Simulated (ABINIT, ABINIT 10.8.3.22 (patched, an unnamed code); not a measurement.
**A GW chain in ABINIT: LiF (Griceite)**

Wanted: ground state, empty states, screening and self-energy for LiF (Griceite).

Calculated with ABINIT 10.8.3.22 (patched build); LDA and many-body steps on it, plane waves.

## Step 1: Set-up

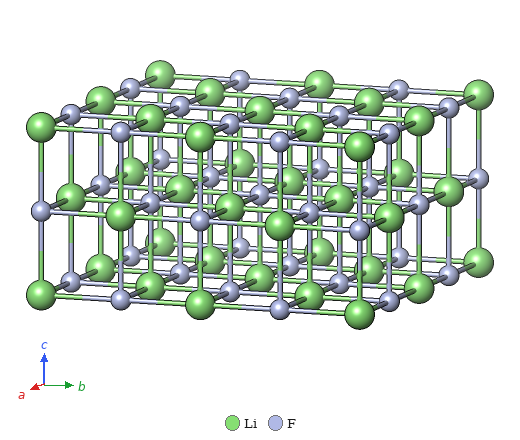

The cell as given, slightly off an axis (lithium green, fluorine light blue). 2×2×1 cells are drawn. This picture shows the conventional cell, with its axes. Some periodic images of atoms are drawn too.

Structure file:

```cif
data_structure
_symmetry_space_group_name_H-M 'P 1'
_symmetry_Int_Tables_number 1
_cell_length_a 2.8482
_cell_length_b 2.8482
_cell_length_c 2.8482
_cell_angle_alpha 60.000
_cell_angle_beta 60.000
_cell_angle_gamma 60.000
_cell_volume 16.34
loop_
_atom_site_label
_atom_site_type_symbol
_atom_site_fract_x
_atom_site_fract_y
_atom_site_fract_z
_atom_site_occupancy
Li1 Li 0.00000 0.00000 0.00000 1
F2 F 0.50000 0.50000 0.50000 1
```

The cell and positions come from the Crystallography Open Database and are kept as given unless a step says otherwise.

## Step 2: Ground state

This step: ABINIT 10.8.3.22 (patched build); DFT, LDA, plane waves, norm-conserving pseudopotentials.

The ground-state density comes first.

Contents of run.abi:

```
acell 3*1.0 Angstrom
rprim 
  -0.000000000000 2.014000000000 2.014000000000
  2.014000000000 -0.000000000000 2.014000000000
  2.014000000000 2.014000000000 -0.000000000000
ntypat 2
znucl 3 9
natom 2
typat 1 2
xred 
  0.000000000000 0.000000000000 0.000000000000
  0.500000000000 0.500000000000 0.500000000000
pp_dirpath "pseudos"
pseudos "Li.upf, F.upf"
ecut 36
ngkpt 8 8 8
nshiftk 1
shiftk 0 0 0
kptopt 1
chksymbreak 0
nband 10
occopt 1
tolvrs 1e-10
nstep 60
prtwf 0
optforces 0
optstress 0
indata_prefix "in"
outdata_prefix "out"
tmpdata_prefix "tmp"
```

Started as:

```console
abinit run.abi > log
```

Numbers of over 12 decimals in the logs are rounded to 6 here.

Log:

```text
.Version 10.8.3.22 of ABINIT. v10.8.2 released Aug 2026.

 Symmetries : space group Fm -3 m (#225); Bravais cF (face-center cubic)
================================================================================
 Values of the parameters that define the memory need of the present run
     intxc =       0    ionmov =       0      iscf =       7    lmnmax =       5
     lnmax =       5     mgfft =      30  mpssoang =       3    mqgrid =    3001
     natom =       2  nloc_mem =       1    nspden =       1   nspinor =       1
    nsppol =       1      nsym =      48    n1xccc =    2501    ntypat =       2
    occopt =       1   xclevel =       1
-    mband =          10        mffmem =           1         mkmem =          29
       mpw =        1155          nfft =       27000          nkpt =          29
================================================================================
  Rough estimation (10% accuracy) of disk space for files :
================================================================================

--------------------------------------------------------------------------------
------------- Echo of variables that govern the present computation ------------
--------------------------------------------------------------------------------
 -outvars: echo values of preprocessed input variables --------
            acell      1.8897261259E+00  1.8897261259E+00  1.8897261259E+00 Bohr

      chksymbreak           0
             ecut      3.60000000E+01 Hartree
-          fftalg         112

              ixc       -1012
              kpt      0.00000000E+00  0.00000000E+00  0.00000000E+00
                       1.25000000E-01  0.00000000E+00  0.00000000E+00
                       2.50000000E-01  0.00000000E+00  0.00000000E+00
                       3.75000000E-01  0.00000000E+00  0.00000000E+00
                       5.00000000E-01  0.00000000E+00  0.00000000E+00
                       1.25000000E-01  1.25000000E-01  0.00000000E+00
                       2.50000000E-01  1.25000000E-01  0.00000000E+00
                       3.75000000E-01  1.25000000E-01  0.00000000E+00
                       5.00000000E-01  1.25000000E-01  0.00000000E+00
   [... 18 further rows ...]
                      -3.75000000E-01  5.00000000E-01  1.25000000E-01
                      -2.50000000E-01  5.00000000E-01  2.50000000E-01
         kptrlatt        8    0    0      0    8    0      0    0    8
          kptrlen      4.30589384E+01
P           mkmem          29
            natom           2
            nband          10
            ngfft          30      30      30
             nkpt          29
            nstep          60
             nsym          48
           ntypat           2
              occ      2.000000  2.000000  2.000000  2.000000  2.000000  0.000000
                       0.000000  0.000000  0.000000  0.000000
        optforces           0
        optstress           0
            prtwf           0
            rprim     -0.0000000000E+00  2.0140000000E+00  2.0140000000E+00
[...]
spgroup         225

           tolvrs      1.00000000E-10

             xred      0.0000000000E+00  0.0000000000E+00  0.0000000000E+00
[...]
znucl        3.00000    9.00000

================================================================================

 chkinp: Checking input parameters for consistency.

================================================================================
== DATASET  1 ==================================================================
-   mpi_nproc: 1, omp_nthreads: -1 (-1 if OMP is not activated)

--- !DatasetInfo
iteration_state: {dtset: 1, }
dimensions: {natom: 2, nkpt: 29, mband: 10, nsppol: 1, nspinor: 1, nspden: 1, mpw: 1155, }
cutoff_energies: {ecut:  36.0, pawecutdg:  -1.0, }
electrons: {nelect:   1.00000000E+01, charge:   0.00000000E+00, occopt:   1.00000000E+00, tsmear:   1.00000000E-02, }

 Real(R)+Recip(G) space primitive vectors, cartesian coordinates (Bohr,Bohr^-1):
 R(1)=  0.0000000  3.8059084  3.8059084  G(1)= -0.1313747  0.1313747  0.1313747
 R(2)=  3.8059084  0.0000000  3.8059084  G(2)=  0.1313747 -0.1313747  0.1313747
 R(3)=  3.8059084  3.8059084  0.0000000  G(3)=  0.1313747  0.1313747 -0.1313747
 Unit cell volume ucvol=  1.1025670E+02 bohr^3
 Angles (23,13,12)=  6.00000000E+01  6.00000000E+01  6.00000000E+01 degrees

 getcut: wavevector=  0.0000  0.0000  0.0000  ngfft=  30  30  30
         ecut(hartree)=     36.000   => boxcut(ratio)=   2.06592

--- Pseudopotential description ------------------------------------------------
- Li Generated using ONCVPSP code by D. R. Hamann
-  3.00000   3.00000  180309                  znucl, zion, pspdat
12 -1012 1 -1 1944                            pspcod,pspxc,lmax,lloc,mmax
     nproj     2     2     0
  pspatm : epsatm=    2.61415252
         --- l  ekb(1:nproj) -->
[...]
pspatm: atomic psp has been read  and splines computed

- F Generated using ONCVPSP code by D. R. Hamann
-  9.00000   7.00000  201202                  znucl, zion, pspdat
12 -1012 2 -1 824                             pspcod,pspxc,lmax,lloc,mmax
     nproj     2     2     1
  pspatm : epsatm=    4.94580260
         --- l  ekb(1:nproj) -->
[...]
1   -4.029087   -1.312559
             2   -2.364936
 pspatm: atomic psp has been read  and splines computed

   7.55995512E+01                                ecore*ucvol(ha*bohr**3)
--------------------------------------------------------------------------------

_setup2: Arith. and geom. avg. npw (full set) are    1137.021    1137.006

================================================================================

--- !BeginCycle
iteration_state: {dtset: 1, }
solver: {iscf: 7, nstep: 60, nline: 4, wfoptalg: 0, }
tolerances: {tolvrs: 1.00E-10, }

     iter   Etot(hartree)      deltaE(h)  residm     vres2
 ETOT  1  -31.789549230694    -3.179E+01 1.919E-01 7.898E+01
 ETOT  2  -31.805428927075    -1.588E-02 6.233E-04 6.186E+01
 ETOT  3  -31.829565212621    -2.414E-02 1.267E-03 1.289E+00
 ETOT  4  -31.829981746077    -4.165E-04 1.304E-04 9.793E-04
 ETOT  5  -31.829982094784    -3.487E-07 1.079E-04 1.648E-06
 ETOT  6  -31.829982094959    -1.746E-10 7.580E-05 7.766E-08
 ETOT  7  -31.829982094971    -1.235E-11 7.049E-05 1.104E-08
 ETOT  8  -31.829982094975    -3.741E-12 4.720E-05 9.244E-11

 At SCF step    8       vres2   =  9.24E-11 < tolvrs=  1.00E-10 =>converged.

--- !ResultsGS
iteration_state: {dtset: 1, }
comment   : Summary of ground state results
lattice_vectors:
- [ -0.0000000,   3.8059084,   3.8059084, ]
- [  3.8059084,  -0.0000000,   3.8059084, ]
- [  3.8059084,   3.8059084,  -0.0000000, ]
lattice_lengths: [   5.38237,    5.38237,    5.38237, ]
lattice_angles: [ 60.000,  60.000,  60.000, ] # degrees, (23, 13, 12)
lattice_volume:   1.1025670E+02
convergence: {deltae: -3.741E-12, res2:  9.244E-11, residm:  4.720E-05, diffor:  0.000E+00, }
etotal    :  -3.18299821E+01
entropy   :   0.00000000E+00
fermie    :  -5.01817454E-02
cartesian_stress_tensor: null
pressure_GPa: null
xred      :
- [  0.0000E+00,   0.0000E+00,   0.0000E+00, Li]
- [  5.0000E-01,   5.0000E-01,   5.0000E-01,  F]
cartesian_forces: null
force_length_stats: {min: null, max: null, mean: null, }

 Integrated electronic density in atomic spheres:
 ------------------------------------------------
 Atom  Sphere_radius  Integrated_density
    1        2.00000          2.34361098
    2        2.00000          7.06344912
================================================================================

 ----iterations are completed or convergence reached----

 Mean square residual over all n,k,spin=   22.355E-08; max=  47.202E-06
 reduced coordinates (array xred) for    2 atoms
       0.000000000000      0.000000000000      0.000000000000
       0.500000000000      0.500000000000      0.500000000000
 rms dE/dt=  0.0000E+00; max dE/dt=  0.0000E+00; dE/dt below (all hartree)
    1       0.000000000000      0.000000000000      0.000000000000
    2       0.000000000000      0.000000000000      0.000000000000

 cartesian coordinates (angstrom) at end:
    1      0.000000     0.000000     0.000000
    2      2.014000     2.014000     2.014000
 length scales=  1.889726125908  1.889726125908  1.889726125908 bohr
              =  1.000000000000  1.000000000000  1.000000000000 angstroms
 prteigrs : about to open file out_EIG
 Fermi (or HOMO) energy (hartree) =  -0.05018   Average Vxc (hartree)=  -0.39142
 Eigenvalues (hartree) for nkpt=  29  k points:
 kpt#   1, nband= 10, wtk=  0.00195, kpt=  0.0000  0.0000  0.0000 (reduced coord)
  -1.50840   -0.76724   -0.05018   -0.05018   -0.05018    0.27557    0.81338    0.81338
   0.81338    0.83141
 prteigrs : prtvol=0 or 1, do not print more k-points.

--- !EnergyTerms
iteration_state     : {dtset: 1, }
comment             : Components of total free energy in Hartree
kinetic             :  2.13566420044117E+01
hartree             :  8.21696999463972E+00
xc                  : -7.05550569308440E+00
Ewald energy        : -2.04741383175823E+01
psp_core            :  6.85668535977648E-01
local_psp           : -2.73398394060627E+01
non_local_psp       : -7.21977921327456E+00
total_energy        : -3.18299820949749E+01
total_energy_eV     : -8.66137936989022E+02
band_energy         : -5.07604687137780E+00

== END DATASET(S) ==============================================================
================================================================================

 -outvars: echo values of variables after computation  --------
           etotal     -3.1829982095E+01
            nband          10
             nkpt          29
          spgroup         225
 [... the other variables as echoed above ...]

 Calculation completed.
```

Run time: 4.9 s. Hardware: 1 MPI rank of Intel Xeon 6975P-C (Granite Rapids), shared host; peak memory 0.06 GiB.

Numbers from this step:

| Quantity | Value |
| --- | --- |
| total energy | -866.1379 eV |
| gap | 8.864 eV |
| k of the valence top | 0, 0, 0 |
| k of the conduction bottom | 0, 0, 0 |
| least direct gap | 8.864 eV |

The gap is direct, at Γ.

(Continued in part 2 of 3.)

[Paths, hosts, dates, memory and timing lines, banners, echoed tables and standing remarks are left out of the program output.]

[Logs are printed without paths, hosts, clocks, repeated set-up lines and the standing remarks that a program may print on its own settings, such as how far it seeks lower states.]

[Runs of the session that timed out or met a known fault of the program may be left out.]

[Hosts, paths, dates, database ids (printed as entryN), source tags and the programs' standing remarks are cut or masked in the printed files.]

[G0W0 gaps are taken among the corrected bands and points alone; a level outside them can change the order at an edge.]

[Where the unnamed code stands beside ABINIT at settings called matched, ABINIT's density can come from a denser mesh and the files from another edition; pairs whose starting gaps differed by over 0.03 eV were left out, so agreement reads better than it is.]
